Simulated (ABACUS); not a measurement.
# Single-point calculation at one volume of an equation of state, with input and output: Pt (part 1 of 2)

- system: Pt (Fm-3m, 1 atom in the cell)
- method: Kohn-Sham DFT of a periodic cell, PBE, unnamed-code NC PBE, no spin polarisation (ABACUS 3.10.1)

The structure derives from an entry of the Crystallography Open Database. It belongs to a series of runs on one base structure; here: volume scaled by 1.06.

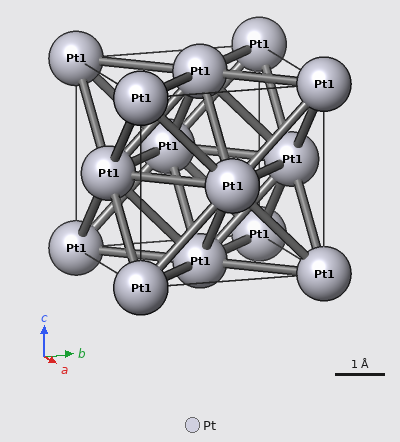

*The structure as given in the input (ball-and-stick view of the cell 4 times as large as that of the calculation, set on its symmetry axes, seen slightly off an axis; atoms are numbered from 1 in the order of the input).*

Near neighbours in the crystal (not all of them lie inside the picture): Pt has 12 Pt at 2.83 Å.

### Input
```
INPUT_PARAMETERS
suffix              Pt
calculation         scf
basis_type          pw
pseudo_dir          ./
symmetry            1
dft_functional      pbe
ecutwfc             84
pseudo_rcut         10
nspin               1
nbands              13
ks_solver           dav
smearing_method     fd
smearing_sigma      0.00367493
scf_thr             1e-08
scf_nmax            100
mixing_type         broyden
mixing_beta         0.7
cal_force           1
cal_stress          1
kpar                4
```

### File STRU
```
ATOMIC_SPECIES
Pt 195.0840 Pt.upf

LATTICE_CONSTANT
1.8897261246

LATTICE_VECTORS
0.0000000000 1.9993587835 1.9993587835
1.9993587835 0.0000000000 1.9993587835
1.9993587835 1.9993587835 0.0000000000

ATOMIC_POSITIONS
Direct

Pt
0.0
1
0.0000000000 0.0000000000 0.0000000000 1 1 1
```

### File KPT
```
K_POINTS
0
Gamma
10 10 10 0 0 0
```

Run on 4 threads of Intel Xeon (Emerald Rapids), 16 GiB of memory available, shared host.

Run as:
```bash
OMP_NUM_THREADS=1 mpirun -np 4 abacus > log
```

### What the program printed
```
ABACUS v3.10.1

               Atomic-orbital Based Ab-initio Computation at UStc

 ------------------------------------------------------------------------------------

 READING GENERAL INFORMATION
                           global_out_dir = OUT.Pt/
                           global_in_card = INPUT
                               pseudo_dir = ./
                              orbital_dir =
                                    DSIZE = 4
                                    GSIZE = 1

 READING UNITCELL INFORMATION
                                    ntype = 1
                  lattice constant (Bohr) = 1.88973
              lattice constant (Angstrom) = 1

 READING ATOM TYPE 1
                               atom label = Pt
                      L=0, number of zeta = 1
                      L=1, number of zeta = 1
                      L=2, number of zeta = 1
             number of atom for this type = 1

                        TOTAL ATOM NUMBER = 1
DIRECT COORDINATES
    atom                   x                   y                   z     mag                  vx                  vy                  vz
taud_Pt1            0.0000000000        0.0000000000        0.0000000000  0.0000        0.0000000000        0.0000000000        0.0000000000

                          Volume (Bohr^3) = 107.87
                             Volume (A^3) = 15.9846

 Lattice vectors: (Cartesian coordinate: in unit of a_0)
                   +0            +1.99936            +1.99936
             +1.99936                  +0            +1.99936
             +1.99936            +1.99936                  +0
 Reciprocal vectors: (Cartesian coordinate: in unit of 2 pi/a_0)
             -0.25008            +0.25008            +0.25008
             +0.25008            -0.25008            +0.25008
             +0.25008            +0.25008            -0.25008
 The esolver type has been set to : ksdft_pw

                PAO radial cut off (Bohr) = 10

 Read in pseudopotential file is Pt.upf
                     pseudopotential type = NC
          exchange-correlation functional = PBE
                 nonlocal core correction = 1
                        valence electrons = 18
                                     lmax = 3
                           number of zeta = 4
                     number of projectors = 8
                           L of projector = 0
                           L of projector = 0
                           L of projector = 1
                           L of projector = 1
                           L of projector = 2
                           L of projector = 2
                           L of projector = 3
                           L of projector = 3
     initial pseudo atomic orbital number = 10

 SETUP THE ELECTRONS NUMBER
            electron number of element Pt = 18
      total electron number of element Pt = 18
            AUTOSET number of electrons:  = 18
                           occupied bands = 9
                                   NBANDS = 13
                                   NLOCAL = 9

%%%%%%%%%%%%%%%%%%%%%%%%%%%%%%%%%%%%%%%%%%%%%%%%%%%%%%%%%%%%%%%%%%%%%%%%%%%%%%%%%%%%%%%%%%%%%%%%%%%%%%%%%%
 Warning: the number of valence electrons in pseudopotential > 10 for Pt: [Xe] 4f14 5d9 6s1
 Pseudopotentials with additional electrons can yield (more) accurate outcomes, but may be less efficient.
 If you're confident that your chosen pseudopotential is appropriate, you can safely ignore this warning.
%%%%%%%%%%%%%%%%%%%%%%%%%%%%%%%%%%%%%%%%%%%%%%%%%%%%%%%%%%%%%%%%%%%%%%%%%%%%%%%%%%%%%%%%%%%%%%%%%%%%%%%%%%

 SETUP THE PLANE WAVE BASIS
 energy cutoff for charge/potential (unit:Ry) = 336
            fft grid for charge/potential = [ 32, 32, 32 ]
                        fft grid division = [ 1, 1, 1 ]
        big fft grid for charge/potential = [ 32, 32, 32 ]
                                     nbxx = 32768
                                     nrxx = 32768

 SETUP PLANE WAVES FOR CHARGE/POTENTIAL
                    number of plane waves = 11191
                         number of sticks = 661

 PARALLEL PW FOR CHARGE/POTENTIAL
     PROC   COLUMNS(POT)             PW
        1            661          11191
 --------------- sum -------------------
        1            661          11191
                            number of |g| = 164
                                  max |g| = 30.2694
                                  min |g| = 0

----------- Double Check Mixing Parameters Begin ------------
mixing_type: broyden
mixing_beta: 0.7
mixing_gg0: 1
mixing_gg0_min: 0.1
mixing_ndim: 8
----------- Double Check Mixing Parameters End ------------

 LATTICE VECTORS: (CARTESIAN COORDINATE: IN UNIT OF A0)
                   +0            +1.99936            +1.99936
             +1.99936                  +0            +1.99936
             +1.99936            +1.99936                  +0
                       right hand lattice = 1
                                   NORM_A = 2.82752
                                   NORM_B = 2.82752
                                   NORM_C = 2.82752
                           ALPHA (DEGREE) = 60
                           BETA  (DEGREE) = 60
                           GAMMA (DEGREE) = 60

 The lattice vectors have been changed (STRU_SIMPLE.cif)

(for optimal symmetric configuration:)
                             BRAVAIS TYPE = 3
                     BRAVAIS LATTICE NAME = 03. Cubic F (face-centered)
                                    ibrav = 3
                                    IBRAV = 3
                                  BRAVAIS = FACE CENTERED CUBIC
                       LATTICE CONSTANT A = 3.99872
Original cell was already a primitive cell.
                        ROTATION MATRICES = 48
              PURE POINT GROUP OPERATIONS = 48
                   SPACE GROUP OPERATIONS = 48
                              POINT GROUP = O_h
               POINT GROUP IN SPACE GROUP = O_h

 SETUP K-POINTS
                                    nspin = 1
                   Input type of k points = Monkhorst-Pack(Gamma)
                                   nkstot = 1000
                       right hand lattice = 1
(for reciprocal lattice: )
                             BRAVAIS TYPE = 2
                     BRAVAIS LATTICE NAME = 02. Cubic I (body-centered)
                                    ibrav = 2
                       right hand lattice = 1
(for k-lattice: )
                             BRAVAIS TYPE = 2
                     BRAVAIS LATTICE NAME = 02. Cubic I (body-centered)
                                    ibrav = 2
                       right hand lattice = 1
                        ROTATION MATRICES = 48
                               nkstot_ibz = 47
K-POINTS REDUCTION ACCORDING TO SYMMETRY
     IBZ    DIRECT_X    DIRECT_Y    DIRECT_Z  WEIGHT  ibz2bz
       1  0.00000000  0.00000000  0.00000000  0.0010       0
       2  0.10000000  0.10000000  0.10000000  0.0080       1
       3  0.20000000  0.20000000  0.20000000  0.0080       2
       4  0.30000000  0.30000000  0.30000000  0.0080       3
       5  0.40000000  0.40000000  0.40000000  0.0080       4
       6  0.50000000  0.50000000  0.50000000  0.0040       5
       7  0.10000000  0.10000000  0.00000000  0.0060      11
       8  0.20000000  0.20000000  0.10000000  0.0240      12
       9  0.30000000  0.30000000  0.20000000  0.0240      13
      10  0.40000000  0.40000000  0.30000000  0.0240      14
      11  0.50000000  0.50000000  0.40000000  0.0240      15
      12  0.50000000  0.40000000  0.40000000  0.0240      16
      13  0.40000000  0.30000000  0.30000000  0.0240      17
      14  0.30000000  0.20000000  0.20000000  0.0240      18
      15  0.10000000  0.10000000  0.20000000  0.0120      19
      16  0.20000000  0.20000000  0.00000000  0.0060      22
      17  0.30000000  0.30000000  0.10000000  0.0240      23
      18  0.40000000  0.40000000  0.20000000  0.0240      24
      19  0.50000000  0.50000000  0.30000000  0.0240      25
      20 -0.40000000  0.40000000  0.40000000  0.0240      26
      21  0.50000000  0.30000000  0.30000000  0.0240      27
      22  0.40000000  0.20000000  0.20000000  0.0120      28
      23  0.30000000  0.30000000  0.00000000  0.0060      33
      24  0.40000000  0.40000000  0.10000000  0.0240      34
      25  0.50000000  0.50000000  0.20000000  0.0240      35
      26 -0.30000000  0.40000000  0.40000000  0.0240      36
      27 -0.40000000  0.30000000  0.30000000  0.0120      37
      28  0.40000000  0.40000000  0.00000000  0.0060      44
      29  0.50000000  0.50000000  0.10000000  0.0240      45
      30 -0.20000000  0.40000000  0.40000000  0.0120      46
[... 17 further k points ...]

                               nkstot now = 47
[... K-POINTS DIRECT COORDINATES: 47 rows ...]

           k-point number in this process = 12
       minimum distributed K point number = 11
[... stars of the k points ...]

[... K-POINTS CARTESIAN COORDINATES: 12 rows ...]

[... K-POINTS DIRECT COORDINATES: 12 rows ...]

 SETUP PLANE WAVES FOR WAVE FUNCTIONS
     energy cutoff for wavefunc (unit:Ry) = 84
              fft grid for wave functions = [ 32, 32, 32 ]
                    number of plane waves = 1807
                         number of sticks = 199

 PARALLEL PW FOR WAVE FUNCTIONS
     PROC   COLUMNS(POT)             PW
        1            199           1807
 --------------- sum -------------------
        1            199           1807

 SETUP NONLOCAL PSEUDOPOTENTIALS IN PLANE WAVE BASIS
 Pt non-local projectors:
 projector 1 L=0
 projector 2 L=0
 projector 3 L=1
 projector 4 L=1
 projector 5 L=2
 projector 6 L=2
 projector 7 L=3
 projector 8 L=3
      TOTAL NUMBER OF NONLOCAL PROJECTORS = 32

 Init Non-Local PseudoPotential table :
 Init Non-Local-Pseudopotential done.

                                     npwx = 1422

 Make real space PAO into reciprocal space.
       max mesh points in Pseudopotential = 1001
     dq(describe PAO in reciprocal space) = 0.01
                                    max q = 1104

 number of pseudo atomic orbitals for Pt is 4
WARNING: norm of atomic wavefunction # 3 of atomic type Pt is 0.999998, renormalized
WARNING: norm of atomic wavefunction # 4 of atomic type Pt is 0.99994, renormalized

 -------------------------------------------
 SELF-CONSISTENT
 -------------------------------------------
                                 init_chg = atomic

 PW ALGORITHM --------------- ION=   1  ELEC=   1--------------------------------
 Notice: Threshold on eigenvalues was too large.
 hsover_error=0.18 > DRHO=0.0803567
 Origin diag ethr = 0.01
 New diag ethr = 0.000446426

 Density error is 0.0806617903778
                          Error Threshold = 0.00044642623359
----------------------------------------------------------
     Energy           Rydberg                 eV
```
